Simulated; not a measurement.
# MgB2 (P6/mmm): phonon-mediated transition temperature, part 3 of 3

Each step names its level of theory.

So far, log mean phonon energy ħω_log (meV): step 2 (coupling and resistivity: PseudoDojo files, PBE PseudoDojo norm-conserving) 47.9; step 3 (electron–phonon run: finite displacements, PBE) 47.8.

## Step 4: Coupling and resistivity: r2SCAN at its own relaxed cell

The functional sets the lattice constant, the bands and the force constants.

This step: DFT r2SCAN, scalar-relativistic, plane waves, PAW.

Input file input.yaml:

```yaml
crystal:
  lattice:
    - [3.0709399474, 0.0, 0.0]
    - [-1.5354699737, 2.659512008, 0.0]
    - [0.0, 0.0, 3.5043744629]
  atoms:
    - { symbol: Mg, position: [0.0, 0.0, 0.0] }
    - { symbol: B, position: [0.3333333333, 0.6666666667, 0.5] }
    - { symbol: B, position: [0.6666666667, 0.3333333333, 0.5] }
kpoints:
  mp_grid: { grid: [9, 9, 6] }
hamiltonian:
  xc: r2scan
scf:
  occupations: { method: methfessel_paxton, width: 0.2 }
output:
  eigenvalues: true
phonons:
  method: dfpt
  qmesh: [3, 3, 2]
  temperatures: { t_max: 1000, t_step: 50 }
  qpath:
    path:
      - [[0.0, 0.0, 0.0], [0.5, 0.0, 0.0], [0.33333333, 0.33333333, 0.0], [0.0, 0.0, 0.0], [0.0, 0.0, 0.5], [0.5, 0.0, 0.5], [0.33333333, 0.33333333, 0.5], [0.0, 0.0, 0.5]]
      - [[0.5, 0.0, 0.5], [0.5, 0.0, 0.0]]
      - [[0.33333333, 0.33333333, 0.5], [0.33333333, 0.33333333, 0.0]]
    npoints: 10
  electrical_resistivity:
    mesh: [12, 12, 12]
    temperatures: [20.0, 50.0, 80.0, 100.0, 150.0, 200.0, 273.0, 300.0, 400.0, 500.0, 600.0, 800.0]
  superconductivity: { mesh: [12, 12, 12], eliashberg_equations: false }
```

On the command line:

```bash
> dft run input.yaml --threads 4 --pin off --max-ram 16384MiB --backend cpu --events-out ev --progress --plain --runs-dir out
```

Numbers of over 12 decimals in the logs are rounded to 6 here.

Output:

```text
[...]
Crystal: 3 atoms, lattice volume = 28.621 Å³
Basis set: ecut = 500 eV, 745 PW (Γ), exchange–correlation on 120×120×135 points (125 copies of the dense FFT grid, shifted against one another)
Bands: 12, of which v1, the nominal top of the filled ones, is band 8 counted from 1 (7 counted from 0)
Symmetry: 24 space group operations
k-points: 140 of 486 (irreducible under 2 space group operations, time reversal used)
[...]
SCF iter   1: F=—  HF=-2239.994957 eV  |F-HF|=—  |Δ(HF+E_count)|=         —  Δρ=7.25e-3  dr2=4.90e-3  dr2_τ=2.25e-1  ethr=1.77e-3  ⟨swp⟩=5.0  Hψ=8846  notcnv=0
[...]
SCF iter   9: F=-2240.060008 eV  HF=-2240.060008 eV  |F-HF|=0.00e0  |Δ(HF+E_count)|=    0.00e0  S|Δr|=    0.00e0  Δρ=3.81e-8  dr2=6.62e-13  dr2_τ=1.15e-14  ethr=1.00e-12  ⟨swp⟩=5.2  Hψ=6408  notcnv=0
SCF 1 converged in 9 iterations: F = -2240.060008 eV  dr2 = 6.62e-13
[...]
Basis set: ecut = 500 eV, 745 PW (Γ), exchange–correlation on 96×96×108 points (64 copies of the dense FFT grid, shifted against one another)
k-points: 48 of 486
[...]
SCF iter   3: F=-2240.059981 eV  HF=-2240.059981 eV  |F-HF|=4.55e-13  |Δ(HF+E_count)|=    0.00e0  S|Δr|=    0.00e0  Δρ=7.61e-8  dr2=4.44e-13  dr2_τ=7.80e-14  ethr=1.00e-12  ⟨swp⟩=1.0  Hψ=1348  notcnv=0
SCF 2 converged in 3 iterations: F = -2240.059981 eV  dr2 = 4.44e-13
[...]
DFPT response loops at Γ: preconditioner auto → Kerker (q_TF=auto, 2.476 Å⁻¹) (partly filled bands, converged f_vac=0.000); β = 1.00, the filter's whole step (`scf.mixing.beta` (0.50) is not read by the response loops under this deck's `scf.mixing.preconditioner`; to damp them name `kerker` or `kerker_dos`, under which they read `scf.mixing.beta`, and type it under 1.00, their step now; both keys bind the ground state too); Broyden in place of MSR1
[...]
SCF iter   1: F=—  HF=-2239.994998 eV  |F-HF|=—  |Δ(HF+E_count)|=         —  Δρ=7.24e-3  dr2=4.89e-3  dr2_τ=2.25e-1  ethr=1.77e-3  ⟨swp⟩=5.0  Hψ=3054  notcnv=0
[...]
SCF iter   9: F=-2240.060008 eV  HF=-2240.060008 eV  |F-HF|=4.55e-13  |Δ(HF+E_count)|=  1.36e-12  S|Δr|=    0.00e0  Δρ=3.78e-8  dr2=6.48e-13  dr2_τ=1.02e-14  ethr=1.00e-12  ⟨swp⟩=2.0  Hψ=1146  notcnv=0
SCF 3 converged in 9 iterations: F = -2240.060008 eV  dr2 = 6.48e-13
[...]
SCF converged after 9 iterations
[...]
Free energy (F): -2240.060008 eV
[...]
Internal energy: -2240.057817 eV  (E = F + TS)
E sigma→0 (E₀):  -2240.059460 eV
Entropy (-TS):   -0.002191 eV (-0.730 meV/atom)
Fermi energy:    9.346868 eV
Step filling:    the computed levels leave a gap of 0.0198 eV = 0.1 smearing widths at the electron count; against every level under it full and every level over it empty, smearing changes F+E_penalty+E_count by -1.126 meV and its σ→0 estimate by -0.578 meV
[...]
--- Band table (eV; the first three rows and the last of 140) ---
  k-point 0: bands = [... 4 lower, -3.9207, 6.2488, 9.7793, 9.7793, 11.4307, 16.0749, 16.0749, 17.9964]
  k-point 1: bands = [... 4 lower, -3.6752, 4.7032, 9.8742, 9.8742, 13.5966, 16.1457, 16.1457, 18.0075]
  k-point 2: bands = [... 4 lower, -3.0502, 2.5798, 10.0760, 10.0760, 16.2973, 16.2973, 17.5530, 18.0320]
  k-point 139: bands = [... 4 lower, -0.1503, 4.5403, 4.7178, 5.7706, 10.2137, 15.5773, 18.8805, 20.0098]
--- Phonons (Γ-DFPT): 4 representative perturbations + reference, on 140 of 486 k-points (Σ response iterations 31) ---
  k mesh reduced under 2 symmetry operations, with k and −k counted as one. Each operation leaves every solved perturbation unchanged. A smaller set is not considered because the functional reads the kinetic-energy density
  ASR residual: 2.385e-4 → 0.000e0 eV/Å²; symmetrization residual: 5.486e-7 eV/Å²
  ASR residual per site (eV/Å²): 2.38e-4 1.37e-4 1.37e-4
  Γ frequencies (cm⁻¹): 0.00 0.00 0.00 328.33 328.33 342.10 342.10 406.69 706.95
--- Phonons (arbitrary-q DFPT): 6 irreducible q on the 3×3×2 mesh ---
[...]
interpolated dispersion: 93 rows × 9 modes
[...]
--- Electrical resistivity: potentials and phonons of a 3×3×2 supercell ---
[...]
at the Fermi level of each mesh (of a tensor a third of its trace):
[...]
12×12×12                     0.3186              7.1910    0.9474    0.6379          46.612
          6×6×6                     0.2806              7.1229    0.6626    0.4941          47.077
          3×3×3                     7.8402              6.7311  158.7641   11.7606          40.613
  resistivity on the deck's mesh, µΩ·cm:
[...]
20.00     5.6049e-5              no     4.6863e-5     4.6863e-5     7.4423e-5       2.7651e-4         1.0436e-4
     50.00     1.7241e-2              no     1.5989e-2     1.5989e-2     1.9744e-2       4.0285e-2         2.2547e-2
     80.00     1.5850e-1              no     1.5694e-1     1.5694e-1     1.6162e-1       2.7383e-1         1.7964e-1
    100.00     3.8355e-1              no     3.8603e-1     3.8603e-1     3.7859e-1       6.0513e-1         4.1822e-1
    150.00      1.4778e0              no      1.5053e0      1.5053e0      1.4230e0        2.1037e0          1.5669e0
    200.00      3.2424e0              no      3.3117e0      3.3117e0      3.1036e0        4.3353e0          3.3990e0
    273.00      6.5787e0              no      6.7394e0      6.7394e0      6.2573e0        8.2309e0          6.7939e0
    300.00      7.9338e0              no      8.1354e0      8.1354e0      7.5304e0        9.7490e0          8.1554e0
    400.00      1.3097e1              no      1.3465e1      1.3465e1      1.2362e1        1.5425e1          1.3304e1
    500.00      1.8206e1              no      1.8741e1      1.8741e1      1.7137e1        2.1015e1          1.8385e1
    600.00      2.3168e1              no      2.3861e1      2.3861e1      2.1780e1        2.6473e1          2.3328e1
    800.00      3.2703e1              no      3.3686e1      3.3686e1      3.0737e1        3.7048e1          3.2861e1
[...]
vibrations of 18 cells: unjudged by the run; compare a larger repeat
[...]
--- Superconductivity: potentials and phonons of a 3×3×2 supercell ---
[...]
mesh         λ    ħω_log (meV)  μ* declared at (meV)
       12×12×12    0.9474          46.612               54.281
          6×6×6    0.6626          47.077               57.580
          3×3×3  158.7641          40.613               40.679
  λ by the species' shares of the modes' patterns: Mg 0.1264, B 0.8210
[...]
0.08     38.179        40.657             -             -             -             -              -
      0.10     34.568        36.606             -             -             -             -              -
      0.12     31.038        32.710             -             -             -             -              -
      0.13     29.309        30.822             -             -             -             -              -
      0.14     27.607        28.974             -             -             -             -              -
      0.16     24.293        25.403             -             -             -             -              -
      0.20     18.098        18.811             -             -             -             -              -
[...]
vibrations of 18 cells: unjudged by the run; compare a larger repeat
[...]
```

Run time: 2.7 min. Hardware: 4 threads of Arm Neoverse V2, shared host; peak memory 0.95 GiB; 10 min of CPU time.

This step gave:

```
volume per atom                                   : 9.540 Å³
zero point energy                                 : 0.2664 eV/cell
highest frequency, solved or plainly interpolated : 830.4 cm⁻¹
Debye temperature (second moment)                 : 958 K
resistivity at 300 K                              : 7.934 μΩ cm, mean of the axes
coupling constant λ                               : 0.9474
density of states at the Fermi level              : 0.3186 states/eV a spin and cell
log mean phonon energy ħω_log                     : 46.61 meV
transport coupling constant λ_tr                  : 0.7088, 0.7088, 0.496 (xx, yy, zz)
Drude plasma energy                               : 7.353, 7.353, 6.856 eV (xx, yy, zz)
resistivity times mean free path                  : 8.689, 8.689, 11.27 × 10⁻¹⁶ Ω m² (xx, yy, zz)
second-moment phonon energy ħω₂                   : 54.28 meV
```

Transition temperatures:

| μ* | McMillan Tc (K) | Allen–Dynes Tc (K) |
| --- | --- | --- |
| 0.08 | 38.2 | 40.7 |
| 0.1 | 34.6 | 36.6 |
| 0.12 | 31 | 32.7 |
| 0.13 | 29.3 | 30.8 |
| 0.14 | 27.6 | 29 |
| 0.16 | 24.3 | 25.4 |
| 0.2 | 18.1 | 18.8 |

The Eliashberg function α²F has structure finer than the step of the table below, so its rows give means over 5 meV, whole bins alone (the curve runs from 0.402 to 103 meV). Peaks (meV: height): α²F 41.4: 0.503, 48.7: 0.678, 64.8: 0.445, 68.8: 0.545, 94.6: 0.640; α²F tr 64.8: 0.414, 68.8: 0.557, 94.6: 0.886.

Table of Eliashberg function α²F by phonon energy; means over each step:

| phonon energy (meV) | α²F | α²F tr |
| --- | --- | --- |
| 5 | 1.3e-4 | 4.4e-5 |
| 10 | 0.00217 | 7.5e-4 |
| 15 | 0.00764 | 0.00346 |
| 20 | 0.0703 | 0.0257 |
| 25 | 0.153 | 0.0574 |
| 30 | 0.149 | 0.0677 |
| 35 | 0.269 | 0.141 |
| 40 | 0.438 | 0.166 |
| 45 | 0.382 | 0.161 |
| 50 | 0.561 | 0.314 |
| 55 | 0.467 | 0.336 |
| 60 | 0.362 | 0.284 |
| 65 | 0.398 | 0.359 |
| 70 | 0.434 | 0.428 |
| 75 | 0.299 | 0.303 |
| 80 | 0.219 | 0.265 |
| 85 | 0.174 | 0.215 |
| 90 | 0.173 | 0.224 |
| 95 | 0.308 | 0.416 |
| 100 | 0.0328 | 0.0399 |

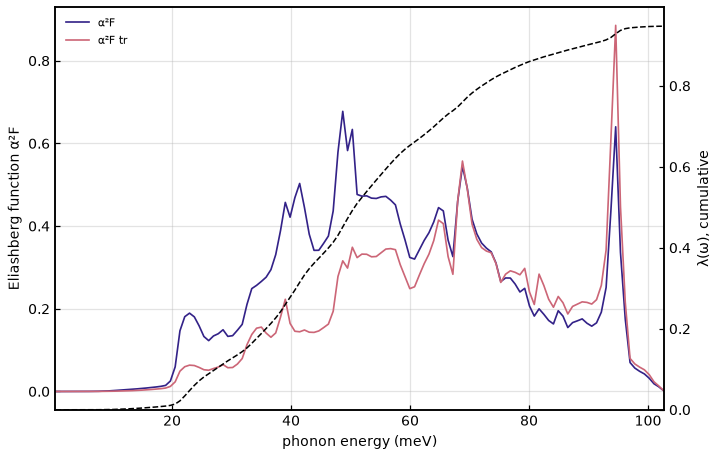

Eliashberg function α²F, plotted against phonon energy. The dashed line is the running λ.

The Eliashberg function α²F has structure finer than the step of the table below, so its rows give means over 10 meV, whole bins alone (the curve runs from 0.402 to 103 meV). Peaks (meV: height): α²F 41.4: 0.503, 48.7: 0.678, 64.8: 0.445, 68.8: 0.545, 94.6: 0.640; Mg 39.0: 0.179, 47.9: 0.0664; B 22.9: 0.172, 41.4: 0.433, 48.7: 0.614, 64.8: 0.441, 68.8: 0.541, 94.6: 0.636.

The Eliashberg function α²F by phonon energy; means over each step:

```csv
phonon energy (meV),α²F,Mg,B
10,0.00264,0.00150,0.00114
20,0.0807,0.0116,0.0692
30,0.169,0.0590,0.110
40,0.383,0.0977,0.286
50,0.498,0.0466,0.451
60,0.399,0.0151,0.384
70,0.397,0.00265,0.394
80,0.221,9.7e-4,0.220
90,0.232,0.00129,0.231
```

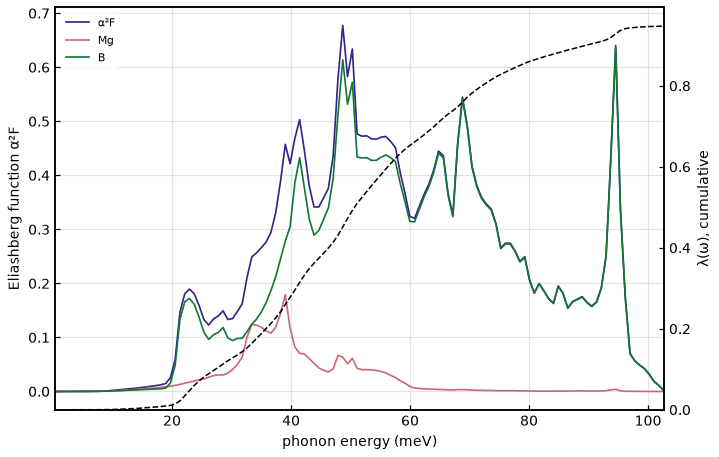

Eliashberg function α²F, plotted against phonon energy. The dashed line is the running λ.

## Step 5: What came out

| Quantity | Value |
| --- | --- |
| meshes | q 3×3×2, k 9×9×6, scattering 12×12×12 |
| coupling constant λ | 0.947 |
| log mean phonon energy ħω_log | 46.6 meV |
| Allen–Dynes Tc at μ* = 0.1 | 36.6 K |
| Allen–Dynes Tc at μ* = 0.13 | 30.8 K |

What this shows: In the last run (r2SCAN, q 3×3×2, k 9×9×6, scattering 12×12×12), with λ = 0.95 and ħω_log = 46.6 meV, Tc at μ* = 0.13 is 29 K by McMillan's formula and 31 K by Allen and Dynes's. Allen and Dynes's formula meets the measured 37.84 K at μ* near 0.09. Raising μ* from 0.10 to 0.16 lowers the Allen–Dynes value from 37 to 25 K. By the run's own test λ is not converged in the fine mesh: it moves by 30 % between the two finest. The run's transport test calls it not converged in the mesh; ρ(300 K) moves by 22 % in the component that moves most. λ of these runs moves by 29 to 30 % between their two finest meshes, and Tc by more, so small gaps between the runs or to the measured value rank nothing. These meshes are coarse. Over the runs, λ takes the values 0.848, 0.847 and 0.947, in the order shown. μ* is a typed number, phonons are harmonic, and spin fluctuations are left out; at μ* = 0.13 McMillan's formula turns 1 % in λ into about 1.9 % in Tc.

Computed beside measured:

| quantity | measured | Allen–Dynes, PBE, q 3×3×2, fine 12×12×12, PseudoDojo files | Allen–Dynes, PBE, q 3×3×2, fine 12×12×12, displacements | Allen–Dynes, r2SCAN, q 3×3×2, fine 12×12×12 |
| --- | --- | --- | --- | --- |
| superconducting transition temperature (μ* = 0.13) (kelvin) | 37.84 | 25.10 (-33.7 %) | 25.00 (-33.9 %) | 30.80 (-18.6 %) |

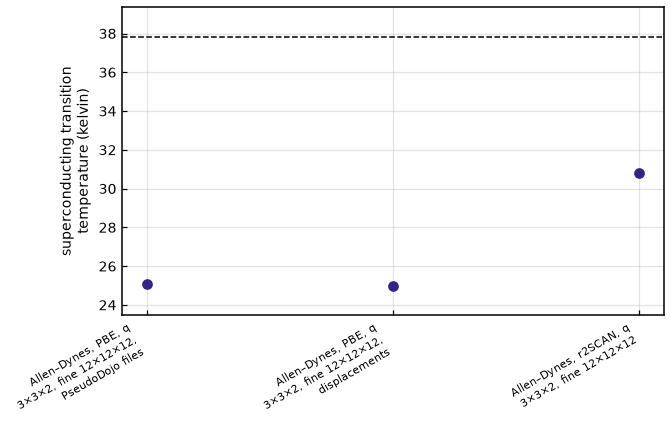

The superconducting transition temperature by level; the dashed line is the measured value.

Measured values from arxiv:cond-mat/0102432 (2001).

How well it matches: For the superconducting transition temperature, of the levels listed nearest comes Allen–Dynes, r2SCAN, q 3×3×2, fine 12×12×12 (-18.6 %, fair agreement) and farthest Allen–Dynes, PBE, q 3×3×2, fine 12×12×12, displacements (-33.9 %, a clear miss). Limits of convergence are named above.

[Logs are printed without paths, hosts, clocks, repeated set-up lines and the standing remarks that a program may print on its own settings, such as how far it seeks lower states.]

[Hosts, paths, dates, database ids (printed as entryN), source tags and the programs' standing remarks are cut or masked in the printed files.]
